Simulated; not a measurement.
# AlAs (triplet): wave-function methods side by side, cc-pVDZ, part 2 of 2

Gaussian basis; cc-pVDZ, core rule «outside noble gas», up to 19 orbitals frozen.

## (11) CCSDTQ on UHF

Contents of in.yaml:

```yaml
crystal:
  periodic: [false, false, false]
  atoms:
    - {symbol: Al, position_ang: [0.000000, 0.000000, 0.000000]}
    - {symbol: As, position_ang: [0.000000, 0.000000, 2.162000]}
basis:
  gaussian: {orbitals: cc-pVDZ}
magnetization: {spin_polarized: true, initial_magnetization: 2}
correlation: {method: ccsdtq, electrons: outside_noble_gas}
```

On the command line:

```
$ dft run in.yaml --threads 2 --pin off --events-out ev --progress --plain --max-ram 24576MiB --backend cuda --devices 0, --max-vram 18GiB
```

What it wrote (excerpt; [...] marks lines left out):

```text
Functional definition: HF
  name "HF"
  cite "Fock, Z. Phys. 61, 126 (1930) doi:10.1007/BF01340294"
  parent pbe
[...]
853 factors; integrals over basis functions are off by at most 1.1e-7 eV
[...]
mean field -67376.70922653 eV, -2476.0483945011 hartree, gradient 6.6e-6 eV, S^2 2.216316; 19 other end points of the search recorded, 0 dependent functions left out
determinant -67376.70922653 eV, -2476.0483945011 hartree, with singles and doubles -67380.48437535 eV, -2476.1871286615 hartree
determinant -67376.68772663 eV, -2476.0476043945 hartree, with singles and doubles -67380.59879827 eV, -2476.1913336263 hartree
determinant -67376.55745877 eV, -2476.0428171389 hartree, with singles and doubles -67380.25162026 eV, -2476.1785750695 hartree
determinant -67374.70331541 eV, -2475.9746786270 hartree, with singles and doubles -67377.78379366 eV, -2476.0878841147 hartree
[...]
determinant -67373.89035550 eV, -2475.9448029015 hartree, with singles and doubles -67377.69456251 eV, -2476.0846049306 hartree
determinant -67376.70922653 eV, -2476.0483945011 hartree, with singles and doubles -67380.57195052 eV, -2476.1903469897 hartree
determinant -67376.68772663 eV, -2476.0476043945 hartree, with singles and doubles -67380.59917069 eV, -2476.1913473123 hartree
determinant -67376.55745877 eV, -2476.0428171389 hartree, with singles and doubles -67380.25150039 eV, -2476.1785706646 hartree
[...]
19 core orbitals not correlated: weight in the atoms' cores, before any rotation towards them, 1.000 or more for the frozen orbitals, at most 0.000 for the correlated occupied ones
reference -67376.68772642 eV, -2476.0476043867 hartree; 5, 3 occupied and 21, 23 virtual orbitals, 853 factors
second order -3.24046324 eV of doubles, -0.00000000 eV of singles
cycle   1  -3.66001008 eV  change   -4.2e-1 eV  update   9.5e-2
[...]
cycle  24  -4.15715088 eV  change    1.4e-7 eV  update   7.3e-7
Total energy: -67380.84487730 eV, -2476.2003768639 hartree
```

It took 32 s on 1 × H100 (card shared with other runs) with 2 threads of AMD EPYC 7R13, shared host; peak host memory 0.81 GiB.

From the report: ⟨S²⟩ of the determinant 2.046 (pure triplet: 2.00); correlation -4.1572 eV; T1 0.034; largest double amplitude 0.10.

## (12) CASSCF and MRCISD+Q, 8 electrons in 8 orbitals

Contents of in.yaml:

```yaml
crystal:
  periodic: [false, false, false]
  atoms:
    - {symbol: Al, position_ang: [0.000000, 0.000000, 0.000000]}
    - {symbol: As, position_ang: [0.000000, 0.000000, 2.162000]}
basis:
  gaussian: {orbitals: cc-pVDZ}
magnetization: {spin_polarized: false, initial_magnetization: 2}
correlation: {method: fic_mrcisd_q, electrons: outside_noble_gas, active_space: {window: {electrons: 8, orbitals: 8}, shells: [{species: Al, l: s, shell: 3}, {species: Al, l: p, shell: 3}, {species: As, l: s, shell: 4}, {species: As, l: p, shell: 4}]}}
```

On the command line:

```
$ dft run in.yaml --threads 1 --pin off --events-out ev --progress --plain --max-ram 4096MiB --backend cpu
```

What it wrote (excerpt; [...] marks lines left out):

```text
Functional definition: HF
  name "HF"
  cite "Fock, Z. Phys. 61, 126 (1930) doi:10.1007/BF01340294"
  parent pbe
[...]
853 factors; integrals over basis functions are off by at most 1.1e-7 eV
[...]
mean field -67376.51128072 eV, -2476.0411201267 hartree, gradient 2.5e-6 eV, S^2 2.000000; 10 other end points of the search recorded, 0 dependent functions left out
reference -67376.51128072 eV, -2476.0411201267 hartree; 24, 22 occupied and 21, 23 virtual orbitals, 853 factors
state -67378.06589502 eV, -2476.0982511485 hartree
contracted CI cycle   1: correlation 0.00000000 eV, 0.0000000000 hartree, residual 1.03e1 eV
contracted CI cycle   2: correlation -2.46963492 eV, -0.0907574094 hartree, residual 2.16e0 eV
contracted CI cycle   3: correlation -2.57351699 eV, -0.0945750050 hartree, residual 4.59e-1 eV
contracted CI cycle   4: correlation -2.57868466 eV, -0.0947649135 hartree, residual 1.14e-1 eV
contracted CI cycle   5: correlation -2.57899481 eV, -0.0947763111 hartree, residual 2.65e-2 eV
contracted CI cycle   6: correlation -2.57901138 eV, -0.0947769202 hartree, residual 6.26e-3 eV
contracted CI cycle   7: correlation -2.57901229 eV, -0.0947769536 hartree, residual 1.58e-3 eV
contracted CI cycle   8: correlation -2.57901235 eV, -0.0947769558 hartree, residual 4.11e-4 eV
state -67378.06589502 eV, -2476.0982511485 hartree; corrected -67380.82707695 eV, -2476.1997227130 hartree
Total energy: -67380.82707695 eV, -2476.1997227130 hartree
Checks for a lower state left out: starts, orbital_swaps
```

Wall time 8 s (1 thread of AMD EPYC 7R13, shared host).

From the report: 1,216 determinants; active occupations 1.99, 1.94, 1.94, 1.01, 0.99, 0.06, 0.03, 0.03.

## (13) CASSCF and NEVPT2, 8 electrons in 8 orbitals

Contents of in.yaml:

```yaml
crystal:
  periodic: [false, false, false]
  atoms:
    - {symbol: Al, position_ang: [0.000000, 0.000000, 0.000000]}
    - {symbol: As, position_ang: [0.000000, 0.000000, 2.162000]}
basis:
  gaussian: {orbitals: cc-pVDZ}
magnetization: {spin_polarized: false, initial_magnetization: 2}
correlation: {method: sc_nevpt2, electrons: outside_noble_gas, active_space: {window: {electrons: 8, orbitals: 8}, shells: [{species: Al, l: s, shell: 3}, {species: Al, l: p, shell: 3}, {species: As, l: s, shell: 4}, {species: As, l: p, shell: 4}]}}
```

Same command.

What it wrote (excerpt; [...] marks lines left out):

```text
Functional definition: HF
  name "HF"
  cite "Fock, Z. Phys. 61, 126 (1930) doi:10.1007/BF01340294"
  parent pbe
[...]
853 factors; integrals over basis functions are off by at most 1.1e-7 eV
[...]
mean field -67376.51128072 eV, -2476.0411201267 hartree, gradient 2.5e-6 eV, S^2 2.000000; 10 other end points of the search recorded, 0 dependent functions left out
reference -67376.51128072 eV, -2476.0411201267 hartree; 24, 22 occupied and 21, 23 virtual orbitals, 853 factors
state -67378.06589502 eV, -2476.0982511485 hartree
state -67378.06589502 eV, -2476.0982511485 hartree; corrected -67380.18887232 eV, -2476.1762691254 hartree
Total energy: -67380.18887232 eV, -2476.1762691254 hartree
Checks for a lower state left out: starts, orbital_swaps
```

It took 6.5 s on 1 thread of AMD EPYC 7R13, shared host.

From the report: 1,216 determinants; active occupations 1.99, 1.94, 1.94, 1.01, 0.99, 0.06, 0.03, 0.03.

## (14) Full CI

Contents of in.yaml:

```yaml
crystal:
  periodic: [false, false, false]
  atoms:
    - {symbol: Al, position_ang: [0.000000, 0.000000, 0.000000]}
    - {symbol: As, position_ang: [0.000000, 0.000000, 2.162000]}
basis:
  gaussian: {orbitals: cc-pVDZ}
magnetization: {spin_polarized: false, initial_magnetization: 2}
correlation: {method: fci, electrons: outside_noble_gas}
```

On the command line:

```
$ dft run in.yaml --threads 2 --pin off --events-out ev --progress --plain --max-ram 24576MiB --backend cuda --devices 0, --max-vram 18GiB
```

What it wrote (excerpt; [...] marks lines left out):

```text
Functional definition: HF
  name "HF"
  cite "Fock, Z. Phys. 61, 126 (1930) doi:10.1007/BF01340294"
  parent pbe
[...]
853 factors; integrals over basis functions are off by at most 1.1e-7 eV
[...]
mean field -67376.51128072 eV, -2476.0411201267 hartree, gradient 2.5e-6 eV, S^2 2.000000; 10 other end points of the search recorded, 0 dependent functions left out
[...]
determinant -67376.51128072 eV, -2476.0411201267 hartree, with singles and doubles -67380.58045894 eV, -2476.1906596683 hartree
determinant -67376.44782467 eV, -2476.0387881599 hartree, with singles and doubles -67380.24168908 eV, -2476.1782101055 hartree
determinant -67376.51128072 eV, -2476.0411201267 hartree, with singles and doubles -67380.58163290 eV, -2476.1907028105 hartree
determinant -67376.44782467 eV, -2476.0387881599 hartree, with singles and doubles -67380.24159888 eV, -2476.1782067908 hartree
19 core orbitals not correlated: weight in the atoms' cores, before any rotation towards them, 1.000 or more for the frozen orbitals, at most 0.000 for the correlated occupied ones
reference -67376.51128072 eV, -2476.0411201267 hartree; 5, 3 occupied and 21, 23 virtual orbitals, 853 factors
state -67380.84116747 eV, -2476.2002405300 hartree
Total energy: -67380.84116747 eV, -2476.2002405300 hartree
```

It took 12 s on 1 × H100 (card shared with other runs) with 2 threads of AMD EPYC 7R13, shared host; peak host memory 0.77 GiB.

From the report: 55,874,896 determinants, symmetry B1.

## (15) Full CI in the symmetry of the determinant

Edit in.yaml of step 14 so:

```diff
@@ -6,3 +6,3 @@
 basis:
-  gaussian: {orbitals: cc-pVDZ}
+  gaussian: {orbitals: cc-pVDZ, occupation: {up: {"A1": 13, "A2": 1, "B1": 5, "B2": 5}, down: {"A1": 12, "A2": 1, "B1": 5, "B2": 4}}}
 magnetization: {spin_polarized: false, initial_magnetization: 2}
```

The command is unchanged.

What it wrote (excerpt; [...] marks lines left out):

```text
Functional definition: HF
  name "HF"
  cite "Fock, Z. Phys. 61, 126 (1930) doi:10.1007/BF01340294"
  parent pbe
[...]
853 factors; integrals over basis functions are off by at most 1.1e-7 eV
[...]
mean field -67376.51128072 eV, -2476.0411201267 hartree, gradient 8.0e-6 eV, S^2 2.000000; 0 other end points of the search recorded, 0 dependent functions left out
[...]
19 core orbitals not correlated: weight in the atoms' cores, before any rotation towards them, 1.000 or more for the frozen orbitals, at most 0.000 for the correlated occupied ones
reference -67376.51128072 eV, -2476.0411201267 hartree; 5, 3 occupied and 21, 23 virtual orbitals, 853 factors
state -67380.84116747 eV, -2476.2002405299 hartree
Total energy: -67380.84116747 eV, -2476.2002405299 hartree
```

Wall time 8 s (1 × H100 (card shared with other runs) with 2 threads of AMD EPYC 7R13, shared host); peak host memory 0.76 GiB.

From the report: 55,874,896 determinants, symmetry B2.

## (16) Natural occupations

Natural occupations of the FCI state about the gap (report; correlated orbitals 1 to 10): 1.960, 1.897, 1.893, 1.001, 0.979, 0.082, 0.048, 0.031, 0.016, 0.015. The count of effectively unpaired electrons, Σ n²(2 − n)², is 2.13; a single determinant of this spin has 2.

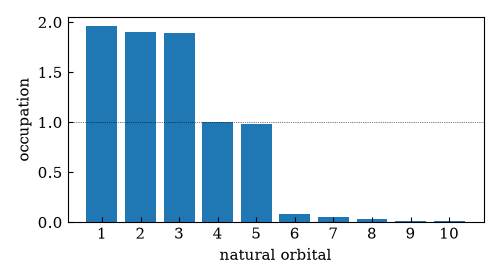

Natural occupations of the FCI state.

## (17) Misses and costs

The yardstick is full CI for this spin, exact in this basis with these frozen cores. Rows without a time come out of other runs: HF, MP2 and CCSD of CCSD(T), CCSDT of CCSDT(Q), CASSCF and MRCISD of the multireference runs.

Differences are taken before rounding.

```
          method  energy from the lowest RHF (meV)  from FCI (meV)        time
             RHF                               0.0         +4329.9            
             UHF                            -197.9         +4132.0       3.8 s
            RMP2                           -3467.1          +862.9            
            UMP2                           -3416.9          +913.0            
            CISD                           -3844.0          +485.9       2.6 s
           RCCSD                           -4070.5          +259.4            
           UCCSD                           -4087.9          +242.0            
        RCCSD(T)                           -4278.7           +51.2         8 s
        UCCSD(T)                           -4278.7           +51.2        20 s
         BCCD(T)                           -4272.3           +57.6       8.5 s
          RCCSDT                           -4313.5           +16.4            
          UCCSDT                           -4318.8           +11.1            
          CISDTQ                           -4313.1           +16.8  20 s (GPU)
       RCCSDT(Q)                           -4328.2            +1.7        18 s
       UCCSDT(Q)                           -4335.6            -5.7        41 s
         RCCSDTQ                           -4329.7            +0.2  27 s (GPU)
         UCCSDTQ                           -4333.6            -3.7  32 s (GPU)
  CASSCF valence                           -1554.7         +2775.3            
  NEVPT2 valence                           -3677.6          +652.3       6.5 s
  MRCISD valence                           -4133.7          +196.3            
MRCISD+Q valence                           -4315.8           +14.1         8 s
             FCI                           -4329.9               0  12 s (GPU)
```

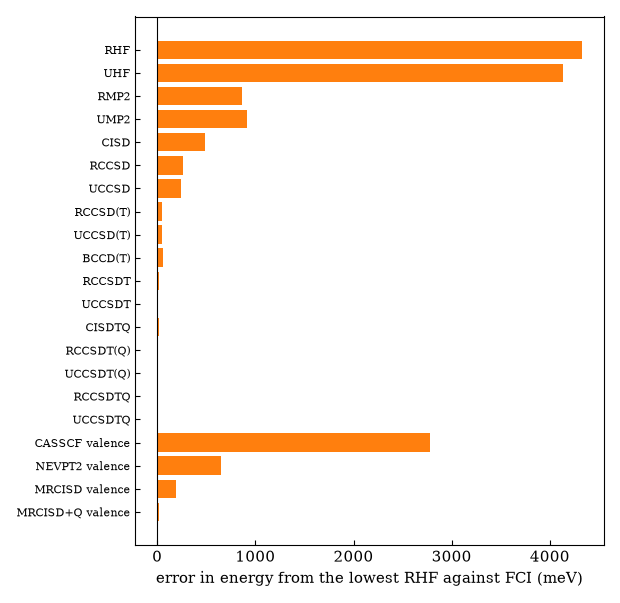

Deviations from FCI, method by method.

Some runs used a GPU and others CPU threads alone; cost is compared among the CPU runs only.

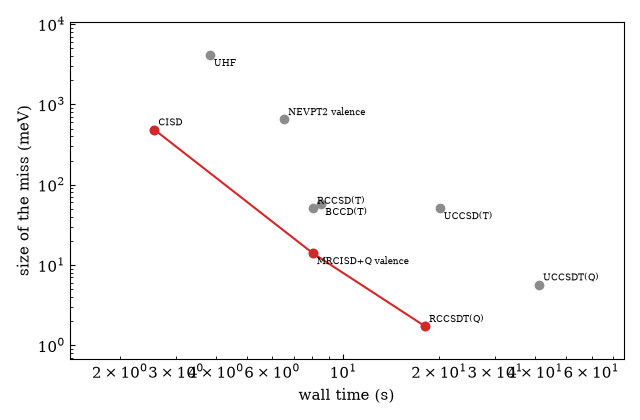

Accuracy for the time spent; red marks the levels that beat every quicker one drawn. Times are from a shared host.

## (18) Summary of results

The summary covers parts 1 to 2.

| quantity | value |
| --- | --- |
| FCI below the RHF energy | -4.3299 eV |
| RMP2 from FCI | +862.9 meV |
| UMP2 from FCI | +913.0 meV |
| RCCSD from FCI | +259.4 meV |
| RCCSD(T) from FCI | +51.2 meV |
| UCCSD(T) from FCI | +51.2 meV |
| RCCSDT(Q) from FCI | +1.7 meV |
| UCCSDT(Q) from FCI | -5.7 meV |
| NEVPT2 valence from FCI | +652.3 meV |
| MRCISD+Q valence from FCI | +14.1 meV |
| levels within 1 kcal/mol (43 meV) | RCCSDT, UCCSDT, CISDTQ, RCCSDT(Q), UCCSDT(Q), RCCSDTQ, UCCSDTQ, MRCISD+Q valence |
| T1 diagnostic | 0.038 |
| effectively unpaired electrons | 2.13 |

RCCSD(T) lands +51.2 meV from the yardstick (1.2 % of the correlation energy). UCCSDT(Q), UCCSDTQ fall below full CI: unrestricted runs freeze a spin-polarised core, another one than full CI's, and coupled cluster isn't variational. One determinant dominates. Of the multireference levels listed MRCISD+Q valence comes nearest in total energy (+14.1 meV), which doesn't show that its space is the better one. Coupled cluster took another determinant than the lowest Hartree-Fock one. These misses are within one basis, not against nature; the frozen cores of restricted and unrestricted runs differ, which can shift their rows.

RCCSDT(Q) reaches 1.7 meV from the reference in 18 s; the quickest level in the cost chart, CISD, takes 2.6 s and misses by 485.9 meV.
